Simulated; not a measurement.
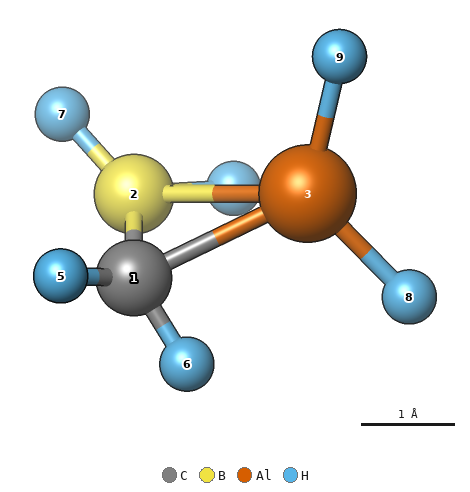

The structure as given in the input (ball-and-stick view, seen at a tilt; atoms are numbered from 1 in the order of the input). Sticks mark near contacts. Bond lengths as drawn: Al–B 2.21 Å, Al–C 2.09 Å, Al–H 1.58 Å, B–C 1.47 Å, B–H 1.19 to 1.26 Å and C–H 1.08 to 1.10 Å.

**Single-point calculation, with input and output: CH₆AlB**

CH₆AlB, computed with RKS PBE-D4/def2-TZVPP.

The geometry comes from this level: PBE0-D4/def2-TZVP.

### The input
```yaml
crystal:
  periodic: [false, false, false]
  atoms:
    - {symbol: C, position_ang: [-0.411999, 0.648292, -0.321102]}
    - {symbol: B, position_ang: [0.684439, -0.060061, -0.992402]}
    - {symbol: Al, position_ang: [0.338828, -0.683585, 1.103083]}
    - {symbol: H, position_ang: [0.781147, -1.285732, -0.735748]}
    - {symbol: H, position_ang: [-0.466036, 1.731187, -0.301238]}
    - {symbol: H, position_ang: [-1.373341, 0.173649, -0.097780]}
    - {symbol: H, position_ang: [1.637212, 0.402059, -1.536838]}
    - {symbol: H, position_ang: [-0.804594, -1.705645, 1.483614]}
    - {symbol: H, position_ang: [1.688783, -0.557177, 1.919389]}
basis:
  gaussian: {orbitals: def2-TZVPP}
hamiltonian: {xc: pbe, dispersion: d4}
```

Launched with:
```bash
dft run in.yaml --threads 2 --pin off --events-out ev --progress --plain --max-ram 4352MiB
```

### What the program printed
```
Functional definition: PBE
  name "PBE"
  cite "Perdew, Burke & Ernzerhof, Phys. Rev. Lett. 77, 3865 (1996) doi:10.1103/PhysRevLett.77.3865"
  parent pbe
  parameter kappa = 0.804
  parameter beta = 0.06672455060314922
  exchange = pbe_x(kappa = kappa, mu = beta*pi^2/3)
  correlation = pbe_c(beta = beta)
972 factors; their error is unknown
mean field evaluation 1: about -8390.8432 eV, gradient 6.5e1 eV
mean field evaluation 2: about -8364.3851 eV, gradient 1.0e2 eV
mean field evaluation 4: about -8401.1840 eV, gradient 6.8e0 eV
mean field evaluation 8: about -8401.3463 eV, gradient 1.6e-1 eV
mean field evaluation 16: about -8401.3324 eV, gradient 1.0e-4 eV
mean field -8401.33236875 eV, -308.7432699241 hartree, gradient 2.1e-5 eV, S^2 0.000000; 0 other end points of the search recorded, 0 dependent functions left out
reference -8401.33241632 eV, -308.7432716721 hartree; 15, 15 occupied and 173, 173 virtual orbitals, 972 factors
Total energy: -8401.47254087 eV, -308.7484211545 hartree
```

### Summary

| quantity | value |
| --- | --- |
| outcome | converged |
| total energy | −8401.4725 eV |
| mean-field energy | −8401.3324 eV |
| dispersion energy | −0.1401 eV |
| SCF solution under orbital rotations | stable |
| hardware | 2 threads of Arm Neoverse V2, 23 GiB of memory available, shared host |
| wall time | 1.6 s (CPU time 3 s) |
| peak memory | 0.18 GiB |
